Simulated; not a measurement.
# Ga2BH (triplet): PBE0, B3LYP, CAM-B3LYP over a scan of the distance Ga2–Ga3, cc-pVDZ

How well do these functionals follow the top wave-function level for Ga2BH (triplet) over a scan of the distance Ga2–Ga3?

Method: cc-pVDZ, all electrons in the functionals; program: unnamed code, Gaussian basis.

To be run: PBE0, B3LYP, CAM-B3LYP, at 2.143 Å; 2.363 Å; 2.626 Å; 2.856 Å; 3.271 Å; 3.646 Å; 4.298 Å; 4.849 Å; 5.872 Å; 7.239 Å; 8.806 Å (not every functional at every point).

32 further runs of the same task are left out: 2 for a mislabelled method, 24 that didn't finish, 6 set aside as unsound or not needed.

## (1) The system

The geometry derives from a PBE0/def2-TZVP stationary point (not a proven minimum). One bond is set to the value named and the two fragments are kept rigid. No spin-orbit coupling is included. The filled d shell of Ga may be among the frozen orbitals whatever the setting's name suggests; the logs give the count.

4 atoms, charge 0, spin multiplicity 3.

Atoms are counted from 1 here; the program's logs count them from 0.

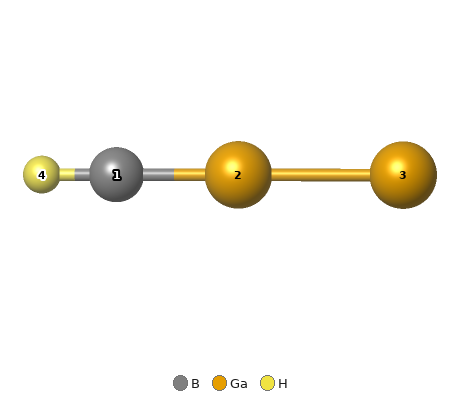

The geometry (boron grey, gallium amber, hydrogen yellow); atoms are numbered from 1 in the order of the file.

Geometry (Å):

```xyz
4
charge 0, multiplicity 3
B     0.00000    0.00000    1.32990
Ga    0.00000    0.00000   -0.61108
Ga    0.00000    0.00000   -3.23725
H     0.00000    0.00000    2.51843
```

No dispersion term is added. B3LYP takes the VWN-RPA correlation.

The geometry shown and the zero of energy belong to the point 2.626 Å. The yardstick, UCCSDT(Q), and other wave-function levels (R restricted, U unrestricted, valence and pair active spaces) come from earlier runs.

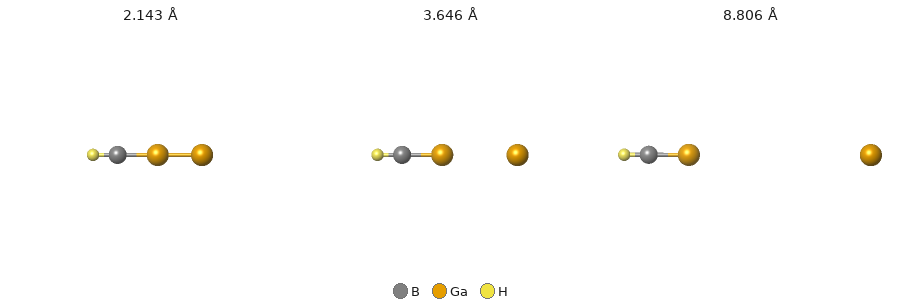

Three points of the scan; sticks are drawn by distance.

## (2) PBE0, 2.143 Å

File in.yaml:

```yaml
crystal:
  periodic: [false, false, false]
  atoms:
    - {symbol: B, position_ang: [0.000000, 0.000000, 1.209110]}
    - {symbol: Ga, position_ang: [0.000000, 0.000000, -0.731874]}
    - {symbol: Ga, position_ang: [0.000000, 0.000000, -2.874874]}
    - {symbol: H, position_ang: [0.000000, 0.000000, 2.397638]}
basis:
  gaussian: {orbitals: cc-pVDZ}
magnetization: {spin_polarized: true, initial_magnetization: 2}
hamiltonian: {xc: {name: PBE0}}
output: {orbitals: {seedname: orbitals}}
```

Command:

```bash
$ dft run in.yaml --threads 1 --pin off --events-out ev --progress --plain --max-ram 2393MiB
```

Standard output (excerpt; [...] marks lines left out):

```text
Functional definition: PBE0
  name "PBE0"
  cite "Adamo & Barone, J. Chem. Phys. 110, 6158 (1999) doi:10.1063/1.478522"
  cite "Perdew, Burke & Ernzerhof, Phys. Rev. Lett. 77, 3865 (1996) doi:10.1103/PhysRevLett.77.3865"
  parent pbe
[...]
828 factors; integrals over basis functions are off by at most 8.9e-4 eV
[...]
mean field -105428.03707850 eV, -3874.4089009445 hartree, gradient 5.0e-6 eV, S^2 2.008294; 7 other end points of the search recorded, 0 dependent functions left out
reference -105428.03710518 eV, -3874.4089019253 hartree; 35, 33 occupied and 38, 40 virtual orbitals, 828 factors
Total energy: -105428.03710518 eV, -3874.4089019253 hartree
```

Wall time 22 s (1 thread of Intel Xeon Platinum 8488C, shared host).

From the report: ⟨S²⟩ of the determinant 2.008 (pure triplet: 2.00).

The fields below are evaluated on a grid from the run's orbitals.

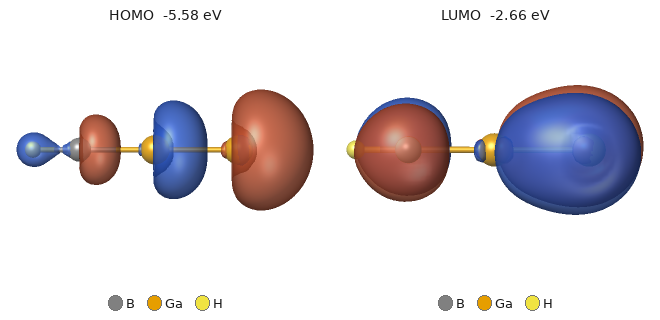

PBE0/cc-pVDZ orbitals (alpha spin) near the gap, drawn at the value that encloses 70 % of each; the two colours are the two signs.

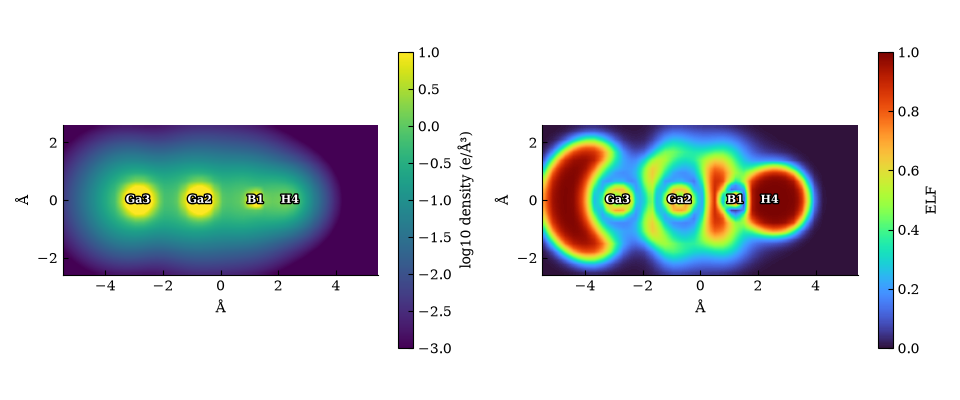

Density (left) and ELF (right) in a plane through or near 4 of the atoms.

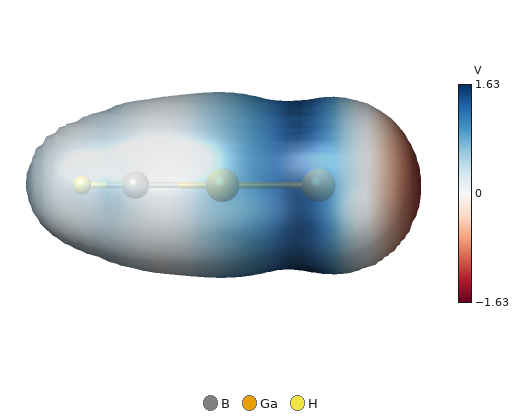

Electrostatic potential on the surface of density 0.002 e/bohr³; red is low, blue high. It runs from -1.04 to 1.63 V.

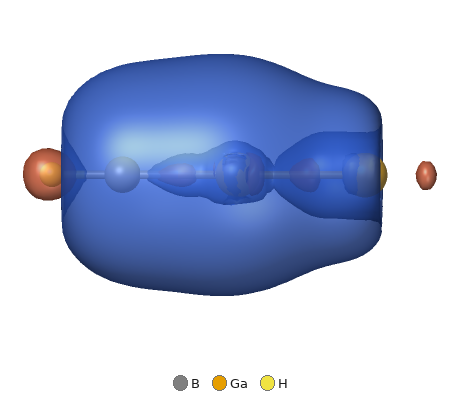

Spin density at ±0.01 e/Å³ (alpha excess blue, beta excess red).

## (3) PBE0, 2.363 Å

File in.yaml:

```yaml
crystal:
  periodic: [false, false, false]
  atoms:
    - {symbol: B, position_ang: [0.000000, 0.000000, 1.264110]}
    - {symbol: Ga, position_ang: [0.000000, 0.000000, -0.676874]}
    - {symbol: Ga, position_ang: [0.000000, 0.000000, -3.039874]}
    - {symbol: H, position_ang: [0.000000, 0.000000, 2.452638]}
basis:
  gaussian: {orbitals: cc-pVDZ}
magnetization: {spin_polarized: true, initial_magnetization: 2}
hamiltonian: {xc: {name: PBE0}}
output: {forces: true, orbitals: {seedname: orbitals}}
```

The command is unchanged.

Standard output:

```text
Functional definition: PBE0
  name "PBE0"
  cite "Adamo & Barone, J. Chem. Phys. 110, 6158 (1999) doi:10.1063/1.478522"
  cite "Perdew, Burke & Ernzerhof, Phys. Rev. Lett. 77, 3865 (1996) doi:10.1103/PhysRevLett.77.3865"
  parent pbe
  parameter a = 0.25
  parameter kappa = 0.804
  parameter beta = 0.06672455060314922
  exchange = (1 - a)*pbe_x(kappa = kappa, mu = beta*pi^2/3) + a*exact_x
  correlation = pbe_c(beta = beta)
825 factors; integrals over basis functions are off by at most 9.1e-4 eV
mean field evaluation 1: about -105426.0293 eV, gradient 1.7e1 eV
mean field evaluation 2: about -105415.8720 eV, gradient 3.2e1 eV
mean field evaluation 4: about -105428.7768 eV, gradient 1.7e0 eV
mean field evaluation 8: about -105428.8172 eV, gradient 1.4e-1 eV
mean field evaluation 16: about -105428.8175 eV, gradient 1.7e-4 eV
mean field -105428.81745483 eV, -3874.4375792459 hartree, gradient 6.2e-6 eV, S^2 2.009636; 2 other end points of the search recorded, 0 dependent functions left out
the calculation of the forces begins
reference -105428.81748195 eV, -3874.4375802425 hartree; 35, 33 occupied and 38, 40 virtual orbitals, 825 factors
Total energy: -105428.81748195 eV, -3874.4375802425 hartree
Atom 0 at     0.000000     0.000000     1.264110 Å, force    -0.000000    -0.000000    -0.139923 eV/Å
Atom 1 at     0.000000     0.000000    -0.676874 Å, force    -0.000000     0.000000     1.813211 eV/Å
Atom 2 at     0.000000     0.000000    -3.039874 Å, force     0.000000     0.000000    -2.002796 eV/Å
Atom 3 at     0.000000     0.000000     2.452638 Å, force     0.000000     0.000000     0.329508 eV/Å
Dipole moment:    -0.000000     0.000000    -0.118726 e Å
```

Wall time 5 s (1 thread of Intel Xeon Platinum 8488C, shared host).

From the report: ⟨S²⟩ of the determinant 2.010 (pure triplet: 2.00).

Orbitals, density, ELF and potential are computed afterwards from the orbital file.

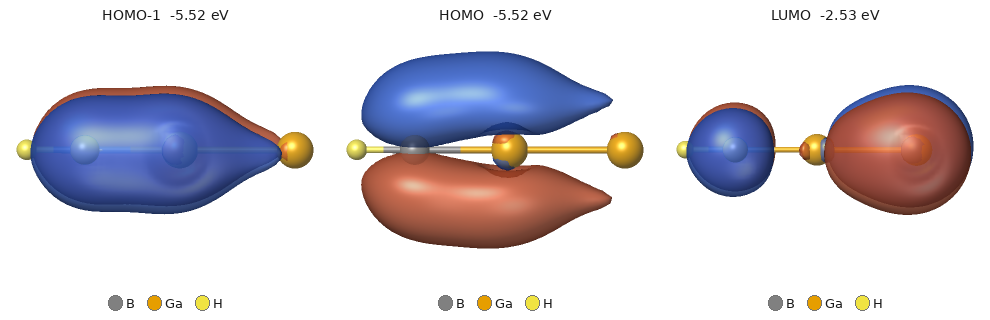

Frontier orbitals at PBE0/cc-pVDZ (alpha spin); each surface holds 70 % of the orbital's density, blue and red mark the sign.

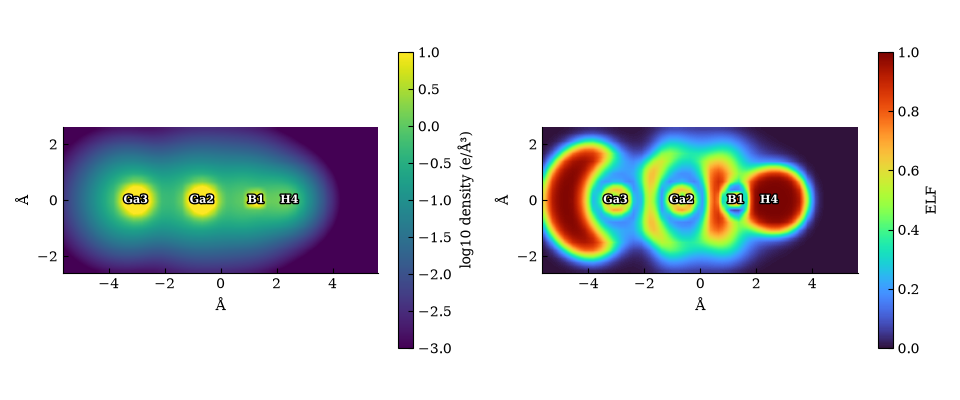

Density (left) and ELF (right) in a plane through or near 4 of the atoms.

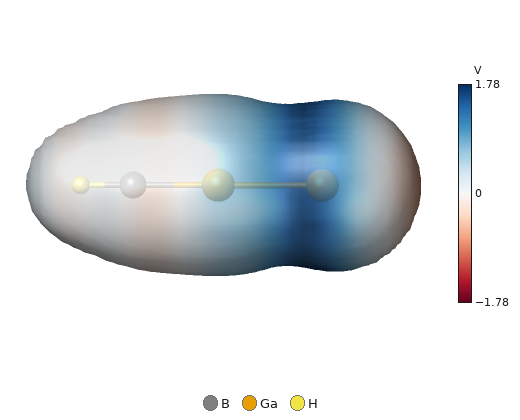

Electrostatic potential on the surface of density 0.002 e/bohr³; red is low, blue high. It runs from -0.58 to 1.78 V.

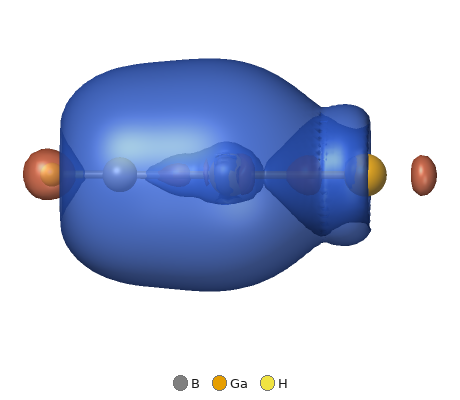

Spin density at ±0.01 e/Å³ (alpha excess blue, beta excess red).

## (4) PBE0, 2.626 Å

File in.yaml:

```yaml
crystal:
  periodic: [false, false, false]
  atoms:
    - {symbol: B, position_ang: [0.000000, 0.000000, 1.329901]}
    - {symbol: Ga, position_ang: [0.000000, 0.000000, -0.611083]}
    - {symbol: Ga, position_ang: [0.000000, 0.000000, -3.237247]}
    - {symbol: H, position_ang: [0.000000, 0.000000, 2.518429]}
basis:
  gaussian: {orbitals: cc-pVDZ}
magnetization: {spin_polarized: true, initial_magnetization: 2}
hamiltonian: {xc: {name: PBE0}}
output: {forces: true, orbitals: {seedname: orbitals}}
```

Launched as before.

Standard output:

```text
Functional definition: PBE0
  name "PBE0"
  cite "Adamo & Barone, J. Chem. Phys. 110, 6158 (1999) doi:10.1063/1.478522"
  cite "Perdew, Burke & Ernzerhof, Phys. Rev. Lett. 77, 3865 (1996) doi:10.1103/PhysRevLett.77.3865"
  parent pbe
  parameter a = 0.25
  parameter kappa = 0.804
  parameter beta = 0.06672455060314922
  exchange = (1 - a)*pbe_x(kappa = kappa, mu = beta*pi^2/3) + a*exact_x
  correlation = pbe_c(beta = beta)
825 factors; integrals over basis functions are off by at most 9.3e-4 eV
mean field evaluation 1: about -105425.6303 eV, gradient 1.8e1 eV
mean field evaluation 2: about -105407.5127 eV, gradient 3.9e1 eV
mean field evaluation 4: about -105428.9756 eV, gradient 2.6e0 eV
mean field evaluation 8: about -105429.0485 eV, gradient 1.8e-1 eV
mean field evaluation 16: about -105429.0490 eV, gradient 5.8e-4 eV
mean field -105429.04904321 eV, -3874.4460899617 hartree, gradient 1.9e-5 eV, S^2 2.012116; 2 other end points of the search recorded, 0 dependent functions left out
the calculation of the forces begins
reference -105429.04907064 eV, -3874.4460909700 hartree; 35, 33 occupied and 38, 40 virtual orbitals, 825 factors
Total energy: -105429.04907064 eV, -3874.4460909700 hartree
Atom 0 at     0.000000     0.000000     1.329901 Å, force     0.000000    -0.000000    -0.223503 eV/Å
Atom 1 at     0.000000     0.000000    -0.611083 Å, force     0.000000    -0.000000    -0.076964 eV/Å
Atom 2 at     0.000000     0.000000    -3.237247 Å, force    -0.000000     0.000000    -0.023479 eV/Å
Atom 3 at     0.000000     0.000000     2.518429 Å, force    -0.000000     0.000000     0.323946 eV/Å
Dipole moment:    -0.000000     0.000000    -0.475443 e Å
```

Wall time 4.5 s (1 thread of Intel Xeon Platinum 8488C, shared host).

From the report: ⟨S²⟩ of the determinant 2.012 (pure triplet: 2.00).

## (5) PBE0, 2.856 Å

File in.yaml:

```yaml
crystal:
  periodic: [false, false, false]
  atoms:
    - {symbol: B, position_ang: [0.000000, 0.000000, 1.387360]}
    - {symbol: Ga, position_ang: [0.000000, 0.000000, -0.553624]}
    - {symbol: Ga, position_ang: [0.000000, 0.000000, -3.409624]}
    - {symbol: H, position_ang: [0.000000, 0.000000, 2.575888]}
basis:
  gaussian: {orbitals: cc-pVDZ}
magnetization: {spin_polarized: true, initial_magnetization: 2}
hamiltonian: {xc: {name: PBE0}}
output: {orbitals: {seedname: orbitals}}
```

The command is unchanged.

Standard output (excerpt; [...] marks lines left out):

```text
Functional definition: PBE0
  name "PBE0"
  cite "Adamo & Barone, J. Chem. Phys. 110, 6158 (1999) doi:10.1063/1.478522"
  cite "Perdew, Burke & Ernzerhof, Phys. Rev. Lett. 77, 3865 (1996) doi:10.1103/PhysRevLett.77.3865"
  parent pbe
[...]
825 factors; integrals over basis functions are off by at most 9.3e-4 eV
[...]
mean field -105428.95214316 eV, -3874.4425289508 hartree, gradient 5.0e-5 eV, S^2 2.015767; 4 other end points of the search recorded, 0 dependent functions left out
reference -105428.95217087 eV, -3874.4425299689 hartree; 35, 33 occupied and 38, 40 virtual orbitals, 825 factors
Total energy: -105428.95217087 eV, -3874.4425299689 hartree
```

It took 4.2 s on 1 thread of Intel Xeon Platinum 8488C, shared host.

From the report: ⟨S²⟩ of the determinant 2.016 (pure triplet: 2.00).

From 2.626 Å: +9.3 kJ/mol.

## (6) PBE0, 3.271 Å

File in.yaml:

```yaml
crystal:
  periodic: [false, false, false]
  atoms:
    - {symbol: B, position_ang: [0.000000, 0.000000, 1.491110]}
    - {symbol: Ga, position_ang: [0.000000, 0.000000, -0.449874]}
    - {symbol: Ga, position_ang: [0.000000, 0.000000, -3.720874]}
    - {symbol: H, position_ang: [0.000000, 0.000000, 2.679638]}
basis:
  gaussian: {orbitals: cc-pVDZ}
magnetization: {spin_polarized: true, initial_magnetization: 2}
hamiltonian: {xc: {name: PBE0}}
output: {orbitals: {seedname: orbitals}}
```

Same command.

Standard output (excerpt; [...] marks lines left out):

```text
Functional definition: PBE0
  name "PBE0"
  cite "Adamo & Barone, J. Chem. Phys. 110, 6158 (1999) doi:10.1063/1.478522"
  cite "Perdew, Burke & Ernzerhof, Phys. Rev. Lett. 77, 3865 (1996) doi:10.1103/PhysRevLett.77.3865"
  parent pbe
[...]
825 factors; integrals over basis functions are off by at most 9.4e-4 eV
[...]
mean field -105428.50529923 eV, -3874.4261077392 hartree, gradient 4.2e-5 eV, S^2 2.032831; 4 other end points of the search recorded, 0 dependent functions left out
reference -105428.50532768 eV, -3874.4261087848 hartree; 35, 33 occupied and 38, 40 virtual orbitals, 825 factors
Total energy: -105428.50532768 eV, -3874.4261087848 hartree
```

It took 4.6 s on 1 thread of Intel Xeon Platinum 8488C, shared host.

From the report: ⟨S²⟩ of the determinant 2.033 (pure triplet: 2.00).

From 2.626 Å: +52.5 kJ/mol.

## (7) PBE0, 3.646 Å

File in.yaml:

```yaml
crystal:
  periodic: [false, false, false]
  atoms:
    - {symbol: B, position_ang: [0.000000, 0.000000, 1.584860]}
    - {symbol: Ga, position_ang: [0.000000, 0.000000, -0.356124]}
    - {symbol: Ga, position_ang: [0.000000, 0.000000, -4.002124]}
    - {symbol: H, position_ang: [0.000000, 0.000000, 2.773388]}
basis:
  gaussian: {orbitals: cc-pVDZ}
magnetization: {spin_polarized: true, initial_magnetization: 2}
hamiltonian: {xc: {name: PBE0}}
output: {orbitals: {seedname: orbitals}}
```

The command is unchanged.

Standard output (excerpt; [...] marks lines left out):

```text
Functional definition: PBE0
  name "PBE0"
  cite "Adamo & Barone, J. Chem. Phys. 110, 6158 (1999) doi:10.1063/1.478522"
  cite "Perdew, Burke & Ernzerhof, Phys. Rev. Lett. 77, 3865 (1996) doi:10.1103/PhysRevLett.77.3865"
  parent pbe
[...]
825 factors; integrals over basis functions are off by at most 9.4e-4 eV
[...]
mean field -105428.04009848 eV, -3874.4090119271 hartree, gradient 4.0e-5 eV, S^2 2.100694; 11 other end points of the search recorded, 0 dependent functions left out
reference -105428.04012773 eV, -3874.4090130017 hartree; 35, 33 occupied and 38, 40 virtual orbitals, 825 factors
Total energy: -105428.04012773 eV, -3874.4090130017 hartree
```

Wall time 15 s (1 thread of Intel Xeon Platinum 8488C, shared host).

From the report: ⟨S²⟩ of the determinant 2.101 (pure triplet: 2.00).

From 2.626 Å: +97.3 kJ/mol.

The fields below are evaluated on a grid from the run's orbitals.

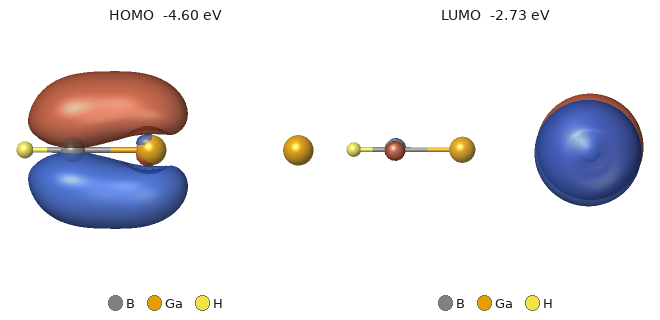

Frontier orbitals at PBE0/cc-pVDZ (alpha spin); each surface holds 70 % of the orbital's density, blue and red mark the sign.

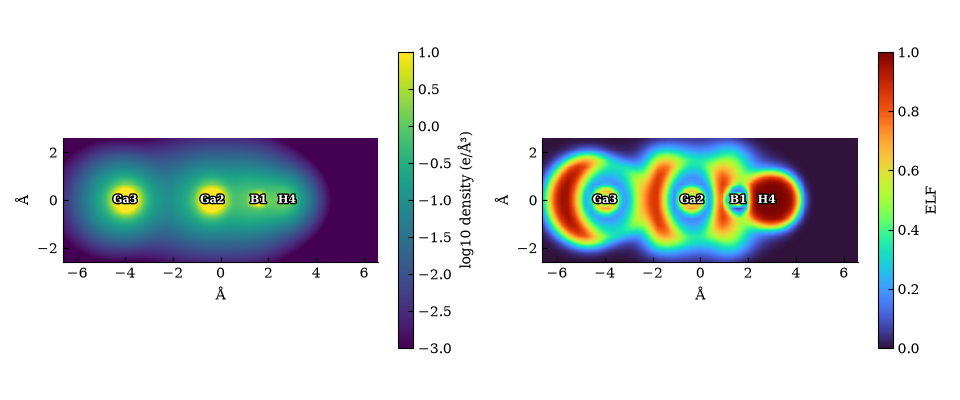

Density (left) and ELF (right) in a plane through or near 4 of the atoms.

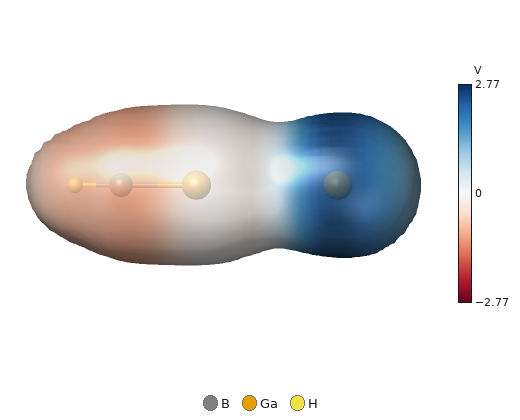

The potential that a unit positive charge feels on the 0.002 e/bohr³ surface, from -1.09 V near B1 to 2.77 V near Ga3.

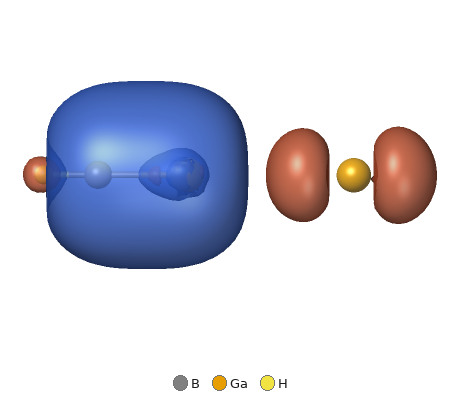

Spin density at ±0.01 e/Å³ (alpha excess blue, beta excess red).

## (8) PBE0, 4.298 Å

File in.yaml:

```yaml
crystal:
  periodic: [false, false, false]
  atoms:
    - {symbol: B, position_ang: [0.000000, 0.000000, 1.747860]}
    - {symbol: Ga, position_ang: [0.000000, 0.000000, -0.193124]}
    - {symbol: Ga, position_ang: [0.000000, 0.000000, -4.491124]}
    - {symbol: H, position_ang: [0.000000, 0.000000, 2.936388]}
basis:
  gaussian: {orbitals: cc-pVDZ}
magnetization: {spin_polarized: true, initial_magnetization: 2}
hamiltonian: {xc: {name: PBE0}}
output: {forces: true, orbitals: {seedname: orbitals}}
```

The command is unchanged.

Standard output:

```text
Functional definition: PBE0
  name "PBE0"
  cite "Adamo & Barone, J. Chem. Phys. 110, 6158 (1999) doi:10.1063/1.478522"
  cite "Perdew, Burke & Ernzerhof, Phys. Rev. Lett. 77, 3865 (1996) doi:10.1103/PhysRevLett.77.3865"
  parent pbe
  parameter a = 0.25
  parameter kappa = 0.804
  parameter beta = 0.06672455060314922
  exchange = (1 - a)*pbe_x(kappa = kappa, mu = beta*pi^2/3) + a*exact_x
  correlation = pbe_c(beta = beta)
825 factors; integrals over basis functions are off by at most 9.4e-4 eV
mean field evaluation 1: about -105422.0222 eV, gradient 2.0e1 eV
mean field evaluation 2: about -105291.8665 eV, gradient 7.3e1 eV
mean field evaluation 4: about -105425.7890 eV, gradient 7.4e0 eV
mean field evaluation 8: about -105427.3533 eV, gradient 7.3e-1 eV
mean field evaluation 16: about -105427.4502 eV, gradient 6.5e-2 eV
mean field evaluation 32: about -105427.4503 eV, gradient 1.5e-5 eV
mean field evaluation 64: about -105427.1733 eV, gradient 3.6e-1 eV
mean field -105427.45031900 eV, -3874.3873379309 hartree, gradient 1.5e-5 eV, S^2 2.479542; 2 other end points of the search recorded, 0 dependent functions left out
the calculation of the forces begins
reference -105427.45034990 eV, -3874.3873390665 hartree; 35, 33 occupied and 38, 40 virtual orbitals, 825 factors
Total energy: -105427.45034990 eV, -3874.3873390665 hartree
Atom 0 at     0.000000     0.000000     1.747860 Å, force     0.000000     0.000000    -0.237705 eV/Å
Atom 1 at     0.000000     0.000000    -0.193124 Å, force    -0.000000    -0.000000    -0.693004 eV/Å
Atom 2 at     0.000000     0.000000    -4.491124 Å, force     0.000000     0.000000     0.626306 eV/Å
Atom 3 at     0.000000     0.000000     2.936388 Å, force     0.000000     0.000000     0.304403 eV/Å
Dipole moment:     0.000000     0.000000    -1.526981 e Å
```

Wall time 10 s (1 thread of Intel Xeon Platinum 8488C, shared host).

From the report: ⟨S²⟩ of the determinant 2.480 (pure triplet: 2.00).

From 2.626 Å: +154.3 kJ/mol.

(Continued in part 2 of 3.)
